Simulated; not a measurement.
**Run report: Al₄H, geometry relaxation (part 1 of 2)**

The run: geometry relaxation of Al₄H (slab, 5 atoms in the cell). Method and program: DFT PBE, scalar-relativistic, plane waves, PAW, PAW set soft_1, no spin polarisation.

The structure derives from an entry of the Crystallography Open Database. The input holds or restrains some coordinates. Forces given for the steps count only the free coordinates.

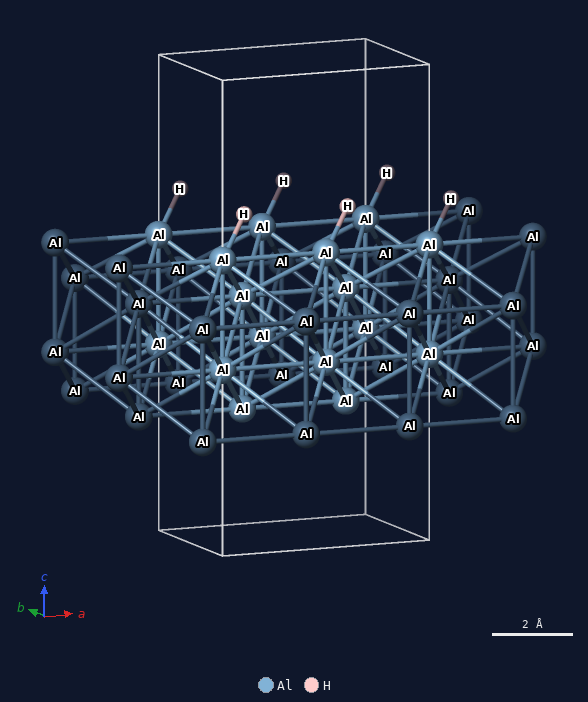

Fig. 1: The input geometry (ball-and-stick view of the 2 × 1 repeat of the cell, with the vacuum cut short, seen slightly off an axis; neighbours outside the cell are drawn fainter). An atom can appear more than once, as a periodic image.

## Input file
```yaml
crystal:
  lattice:
    - [2.8567582918, 0.0, 0.0]
    - [0.0, 4.0400663207, 0.0]
    - [0.0, 0.0, 19.7432786849]
  atoms:
    - { symbol: Al, position: [0.5, 0.5, 0.2026005946] }
    - { symbol: Al, position: [0.0, 0.0, 0.2749482107] }
    - { symbol: Al, position: [0.5, 0.5, 0.3495466413] }
    - { symbol: Al, position: [0.0, 0.0, 0.4175232907] }
    - { symbol: H, position: [0.3333333333, 0.2, 0.4673436634] }
basis:
  ecutwfc: 420
kpoints:
  mp_grid: { grid: [9, 7, 1] }
hamiltonian:
  xc: pbe
  pseudopotentials: { kind: paw, paw: { folder: soft_1 } }
scf:
  occupations: { method: gaussian, width: 0.1 }
output:
  forces: true
  eigenvalues: true
  write_density: true
  write_potential: true
  elf: true
  volumetric_format: npy
relax:
  adjacent_minimum: "off"
  f_tol: 0.025
  max_steps: 16
  constraints: [{ sites: [0, 1, 2, 3] }, { sites: [4], fix: xy }]
efield:
  axis: 3
  dipole_correction: true
  ramp_width: 0.04
```

Hardware: 1 thread of Arm Neoverse V1, 24 GiB of memory available, shared host.

Launched with:
```bash
dft run input.yaml --threads 1 --pin off --max-ram 3072MiB --backend cpu --events-out ev --progress --plain --runs-dir out
```

## The program's output
```
Engine: dft, aarch64-unknown-linux-gnu
Pseudopotentials: kind: paw
Pseudopotential: Al, paw, valence charge 3, recommended cutoff 420 eV (normal), [file]
Pseudopotential: H, paw, valence charge 1, recommended cutoff 420 eV (normal), [file]
Functional definition: PBE
  parameter kappa = 0.804
  parameter beta = 0.06672455060314922
  exchange = pbe_x(kappa = kappa, mu = beta*pi^2/3)
  correlation = pbe_c(beta = beta)
Crystal: 5 atoms, lattice volume = 227.867 Å³
Basis set: ecut = 420 eV, 4481 PW (Γ), exchange–correlation on 40×60×270 points (8 copies of the dense FFT grid, shifted against one another)
Bands: 12, of which v1, the nominal top of the filled ones, is band 7 counted from 1 (6 counted from 0)
Symmetry: 1 space group operations
Space group: P1 (ITA 1), of the structure as read, at distance tolerance 6.1e-5 Å
k-points: 32 of 63 (time reversal used)
Non-local potential: Al, projectors of the file, l = 0: 2, l = 1: 2, l = 2: 1
Non-local potential: H, projectors of the file, l = 0: 2, l = 1: 1
PAW form: soft (Blöchl's): semilocal exchange-correlation on the pseudo side does not see the compensation charge
PAW one-centre angular grid: Al, 110 points (default); XC on 64 Gauss nodes
PAW one-centre angular grid: H, 110 points (default); XC on 64 Gauss nodes
Initial density: superposition of atomic densities (neutral atoms: chi_scale 0, normalization atom)
Initial wavefunctions: pseudopotential atomic-orbital guess
Functional: x = pbe(κ = 0.804, μ = 0.2195149727645171), c = pbe(β = 0.06672455060314922)
SCF iter   1: F=—  HF=-2165.093720 eV  |F-HF|=—  |Δ(HF+E_count)|=         —  Δρ=2.62e-2  dr2=4.74e0  ethr=3.10e-3  p=0.000 e·Å  D=2.31e-6 V/Å  ΔV_dip=-0.00 eV  dr2_dipole=4.11e-1  V_vac-E_F(+/−)=6.27/6.27 eV  ⟨swp⟩=9.0  Hψ=3495  notcnv=0
efield: sawtooth ramp at fractional position 0.8150 (placed from the atoms, in the widest stretch of the axis that holds none; the zero of the levels goes with the place), width 0.0400; the density the first Hamiltonian is built on has a dipole p = 0.000 e·Å; the dipole correction subtracts the counter field D = 2.31e-6 V/Å, which shifts the + side's vacuum level by -0.00 eV against the − side's; the planar-averaged density in the ramp window peaks in size at 1.7e-6 e/Å³
preconditioner: auto → LDOS  [metal: Δε(μ)=0.011 eV  Ē_g=7.110 eV  σ=0.100 eV  W_gap=0.06  n_scr=20 (ndim 8)  ℏωp=8.9 eV  f_vac=0.510  D(μ)=3.36/eV (n_scr^D=16)  β→1.0]
SCF iter   2: F=—  HF=-2164.062967 eV  |F-HF|=—  |Δ(HF+E_count)|=    1.03e0  Δρ=8.84e-3  dr2=2.02e-1  ethr=3.10e-3  p=-0.024 e·Å  D=-1.89e-2 V/Å  ΔV_dip=0.37 eV  dr2_dipole=1.22e-3  V_vac-E_F(+/−)=4.46/4.09 eV  ⟨swp⟩=3.0  Hψ=1064  notcnv=0  defer=32
SCF iter   3: F=—  HF=-2164.092111 eV  |F-HF|=—  |Δ(HF+E_count)|=   2.91e-2  Δρ=2.36e-3  dr2=4.50e-2  ethr=1.55e-3  p=-0.007 e·Å  D=-5.87e-3 V/Å  ΔV_dip=0.12 eV  dr2_dipole=1.89e-3  V_vac-E_F(+/−)=4.22/4.10 eV  ⟨swp⟩=2.9  Hψ=700  notcnv=0  defer=32
SCF iter   4: F=—  HF=-2164.087124 eV  |F-HF|=—  |Δ(HF+E_count)|=   4.99e-3  Δρ=5.56e-4  dr2=1.71e-3  ethr=3.46e-4  p=-0.010 e·Å  D=-7.95e-3 V/Å  ΔV_dip=0.16 eV  dr2_dipole=2.44e-5  V_vac-E_F(+/−)=4.05/3.89 eV  ⟨swp⟩=2.4  Hψ=634  notcnv=0  defer=32
SCF iter   5: F=—  HF=-2164.087172 eV  |F-HF|=—  |Δ(HF+E_count)|=   4.86e-5  Δρ=1.43e-4  dr2=1.05e-4  ethr=1.31e-5  p=-0.008 e·Å  D=-6.43e-3 V/Å  ΔV_dip=0.13 eV  dr2_dipole=8.87e-6  V_vac-E_F(+/−)=4.02/3.89 eV  ⟨swp⟩=2.5  Hψ=608  notcnv=0  defer=32
SCF iter   6: F=-2164.087215 eV  HF=-2164.087212 eV  |F-HF|=2.86e-6  |Δ(HF+E_count)|=   3.94e-5  Δρ=3.93e-5  dr2=9.13e-6  ethr=1.20e-7  p=-0.008 e·Å  D=-6.11e-3 V/Å  ΔV_dip=0.12 eV  dr2_dipole=1.69e-8  V_vac-E_F(+/−)=4.02/3.90 eV  ⟨swp⟩=19.1  Hψ=4424  notcnv=0
SCF 1 converged in 6 iterations: F = -2164.087215 eV  dr2 = 9.13e-6
  greatest PAW one-centre occupation: 0.488 electrons in one spin orbital (limit 2), on the Al atom at site 0 (counted from 0), in its partial waves of l = 0
relax step   1: F+E_penalty+E_count = -2164.08721471 eV  Δ(F+E_penalty+E_count) = +0.000e0 eV  max|allowed force component| = 6.643e-1 eV/Å  Δτ_max = 0.0000 Å  (6 SCF iters, dr2 threshold 1.56e-5 eV, accepted)
Initial density: handed on by an earlier stage of this run
Initial wavefunctions: those handed on with the density
iter 1 solved again at ethr=1.51e-4 eV; its pass at ethr=3.10e-3 eV (dr2=1.96e-2 eV) is discarded
SCF iter   1: F=—  HF=-2164.132865 eV  |F-HF|=—  |Δ(HF+E_count)|=         —  Δρ=3.01e-3  dr2=1.95e-2  ethr=1.51e-4  p=-0.008 e·Å  D=-6.11e-3 V/Å  ΔV_dip=0.12 eV  dr2_dipole=1.85e-3  V_vac-E_F(+/−)=4.03/3.91 eV  ⟨swp⟩=1.0  Hψ=1828  notcnv=0  defer=29
efield: sawtooth ramp at fractional position 0.8150 (handed on by an earlier solve), width 0.0400; the density the first Hamiltonian is built on has a dipole p = -0.008 e·Å; the dipole correction subtracts the counter field D = -6.11e-3 V/Å, which shifts the + side's vacuum level by +0.12 eV against the − side's; the planar-averaged density in the ramp window peaks in size at 1.5e-6 e/Å³
preconditioner: auto → LDOS  [metal: Δε(μ)=0.034 eV  Ē_g=6.658 eV  σ=0.100 eV  W_gap=0.18  n_scr=20 (ndim 8)  ℏωp=8.9 eV  f_vac=0.537  D(μ)=2.72/eV (n_scr^D=8)  β→1.0]
SCF iter   2: F=—  HF=-2164.128375 eV  |F-HF|=—  |Δ(HF+E_count)|=   4.49e-3  Δρ=5.55e-4  dr2=2.25e-3  ethr=1.50e-4  p=-0.016 e·Å  D=-1.27e-2 V/Å  ΔV_dip=0.25 eV  dr2_dipole=6.40e-4  V_vac-E_F(+/−)=4.16/3.91 eV  ⟨swp⟩=2.4  Hψ=575  notcnv=0  defer=29
SCF iter   3: F=—  HF=-2164.128328 eV  |F-HF|=—  |Δ(HF+E_count)|=   4.73e-5  Δρ=1.75e-4  dr2=2.98e-4  ethr=1.73e-5  p=-0.018 e·Å  D=-1.42e-2 V/Å  ΔV_dip=0.28 eV  dr2_dipole=1.13e-4  V_vac-E_F(+/−)=4.18/3.90 eV  ⟨swp⟩=2.2  Hψ=567  notcnv=0  defer=29
SCF iter   4: F=—  HF=-2164.128319 eV  |F-HF|=—  |Δ(HF+E_count)|=   8.11e-6  Δρ=1.07e-4  dr2=9.25e-5  ethr=2.29e-6  p=-0.019 e·Å  D=-1.52e-2 V/Å  ΔV_dip=0.30 eV  dr2_dipole=1.85e-5  V_vac-E_F(+/−)=4.20/3.90 eV  ⟨swp⟩=2.0  Hψ=549  notcnv=0  defer=29
SCF iter   5: F=-2164.128304 eV  HF=-2164.128309 eV  |F-HF|=4.93e-6  |Δ(HF+E_count)|=   1.06e-5  Δρ=2.13e-5  dr2=4.99e-6  ethr=2.12e-7  p=-0.020 e·Å  D=-1.58e-2 V/Å  ΔV_dip=0.31 eV  dr2_dipole=1.71e-6  V_vac-E_F(+/−)=4.21/3.90 eV  ⟨swp⟩=17.2  Hψ=4162  notcnv=0
SCF 2 converged in 5 iterations: F = -2164.128304 eV  dr2 = 4.99e-6
  greatest PAW one-centre occupation: 0.487 electrons in one spin orbital (limit 2), on the Al atom at site 0 (counted from 0), in its partial waves of l = 0
relax step   2: F+E_penalty+E_count = -2164.12830390 eV  Δ(F+E_penalty+E_count) = -4.109e-2 eV  max|allowed force component| = 1.796e-1 eV/Å  Δτ_max = 0.0982 Å  (5 SCF iters, dr2 threshold 2.76e-5 eV, accepted)
SCF iter   1: F=—  HF=-2164.132529 eV  |F-HF|=—  |Δ(HF+E_count)|=         —  Δρ=1.17e-3  dr2=3.18e-3  ethr=2.47e-4  p=-0.020 e·Å  D=-1.58e-2 V/Å  ΔV_dip=0.31 eV  dr2_dipole=3.56e-4  V_vac-E_F(+/−)=4.22/3.91 eV  ⟨swp⟩=2.0  Hψ=1220  notcnv=0  defer=25
efield: sawtooth ramp at fractional position 0.8150 (handed on by an earlier solve), width 0.0400; the density the first Hamiltonian is built on has a dipole p = -0.020 e·Å; the dipole correction subtracts the counter field D = -1.58e-2 V/Å, which shifts the + side's vacuum level by +0.31 eV against the − side's; the planar-averaged density in the ramp window peaks in size at 2.0e-6 e/Å³
preconditioner: auto → LDOS  [metal: Δε(μ)=0.022 eV  Ē_g=6.642 eV  σ=0.100 eV  W_gap=0.12  n_scr=20 (ndim 8)  ℏωp=8.9 eV  f_vac=0.537  D(μ)=2.75/eV (n_scr^D=8)  β→1.0]
SCF iter   2: F=—  HF=-2164.131774 eV  |F-HF|=—  |Δ(HF+E_count)|=   7.55e-4  Δρ=2.14e-4  dr2=3.83e-4  ethr=2.44e-5  p=-0.024 e·Å  D=-1.88e-2 V/Å  ΔV_dip=0.37 eV  dr2_dipole=1.22e-4  V_vac-E_F(+/−)=4.28/3.91 eV  ⟨swp⟩=2.6  Hψ=874  notcnv=0  defer=27
SCF iter   3: F=—  HF=-2164.131749 eV  |F-HF|=—  |Δ(HF+E_count)|=   2.48e-5  Δρ=6.81e-5  dr2=4.98e-5  ethr=2.95e-6  p=-0.025 e·Å  D=-1.95e-2 V/Å  ΔV_dip=0.39 eV  dr2_dipole=1.90e-5  V_vac-E_F(+/−)=4.29/3.91 eV  ⟨swp⟩=2.0  Hψ=525  notcnv=0  defer=27
SCF iter   4: F=—  HF=-2164.131747 eV  |F-HF|=—  |Δ(HF+E_count)|=   2.05e-6  Δρ=2.30e-5  dr2=4.11e-6  ethr=3.83e-7  p=-0.025 e·Å  D=-2.01e-2 V/Å  ΔV_dip=0.40 eV  dr2_dipole=5.77e-7  V_vac-E_F(+/−)=4.30/3.90 eV  ⟨swp⟩=2.1  Hψ=544  notcnv=0  defer=27
SCF iter   5: F=-2164.131747 eV  HF=-2164.131747 eV  |F-HF|=1.09e-7  |Δ(HF+E_count)|=   1.75e-7  Δρ=5.92e-6  dr2=1.88e-7  ethr=1.55e-8  p=-0.025 e·Å  D=-2.02e-2 V/Å  ΔV_dip=0.40 eV  dr2_dipole=4.43e-8  V_vac-E_F(+/−)=4.30/3.90 eV  ⟨swp⟩=17.0  Hψ=3639  notcnv=0
SCF 3 converged in 5 iterations: F = -2164.131747 eV  dr2 = 1.88e-7
relax step   3: F+E_penalty+E_count = -2164.13174724 eV  Δ(F+E_penalty+E_count) = -3.443e-3 eV  max|allowed force component| = 4.910e-3 eV/Å  Δτ_max = 0.0398 Å  (5 SCF iters, dr2 threshold 2.02e-6 eV, accepted)
iter 1 solved again at ethr=1.48e-9 eV; its pass at ethr=3.10e-3 eV (dr2=1.92e-7 eV) is discarded
SCF iter   1: F=—  HF=-2164.131786 eV  |F-HF|=—  |Δ(HF+E_count)|=         —  Δρ=6.09e-6  dr2=1.93e-7  ethr=1.48e-9  p=-0.025 e·Å  D=-2.02e-2 V/Å  ΔV_dip=0.40 eV  dr2_dipole=4.42e-8  V_vac-E_F(+/−)=4.30/3.90 eV  ⟨swp⟩=1.0  Hψ=1536  notcnv=0
efield: sawtooth ramp at fractional position 0.8150 (handed on by an earlier solve), width 0.0400; the density the first Hamiltonian is built on has a dipole p = -0.025 e·Å; the dipole correction subtracts the counter field D = -2.02e-2 V/Å, which shifts the + side's vacuum level by +0.40 eV against the − side's; the planar-averaged density in the ramp window peaks in size at 2.1e-6 e/Å³
preconditioner: auto → LDOS  [metal: Δε(μ)=0.003 eV  Ē_g=6.653 eV  σ=0.100 eV  W_gap=0.02  n_scr=20 (ndim 8)  ℏωp=8.9 eV  f_vac=0.537  D(μ)=2.75/eV (n_scr^D=8)  β→1.0]
SCF iter   2: F=-2164.131747 eV  HF=-2164.131747 eV  |F-HF|=1.66e-8  |Δ(HF+E_count)|=   3.89e-5  Δρ=2.69e-6  dr2=3.70e-8  ethr=7.69e-10  p=-0.025 e·Å  D=-2.02e-2 V/Å  ΔV_dip=0.40 eV  dr2_dipole=4.70e-9  V_vac-E_F(+/−)=4.30/3.90 eV  ⟨swp⟩=10.0  Hψ=2859  notcnv=0
SCF 4 converged in 2 iterations: F = -2164.131747 eV  dr2 = 3.70e-8
relax step   4: F+E_penalty+E_count = -2164.13174736 eV  Δ(F+E_penalty+E_count) = -1.252e-7 eV  max|allowed force component| = 4.966e-3 eV/Å  Δτ_max = 0.0000 Å  (2 SCF iters, accepted)
```

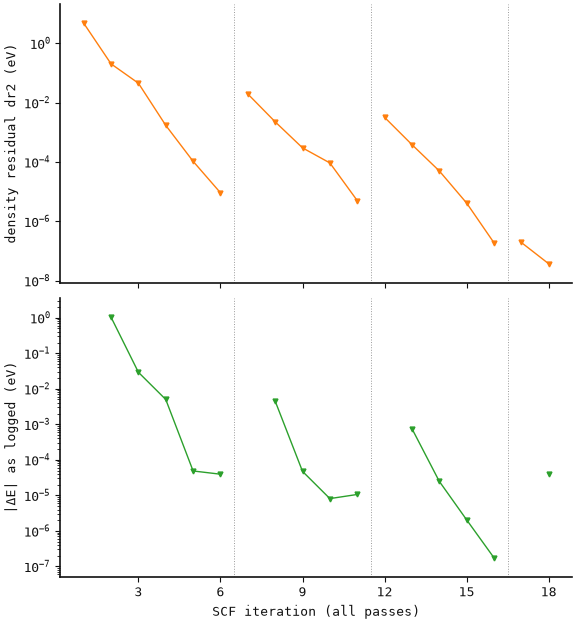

Fig. 2: Convergence of the self-consistent field: density residual dr2 and size of the energy change against the SCF iteration. The dotted lines part the SCF passes of the relaxation: geometry steps, rejected trials and re-solves on a re-selected basis. The passes take 6, 5, 5 and 2 iterations.

Time and hardware: the PBE relaxation behind this (5 atoms in its input) took 42 s on one thread of Arm Neoverse V1. The machine was shared with other jobs. The program was a development build.
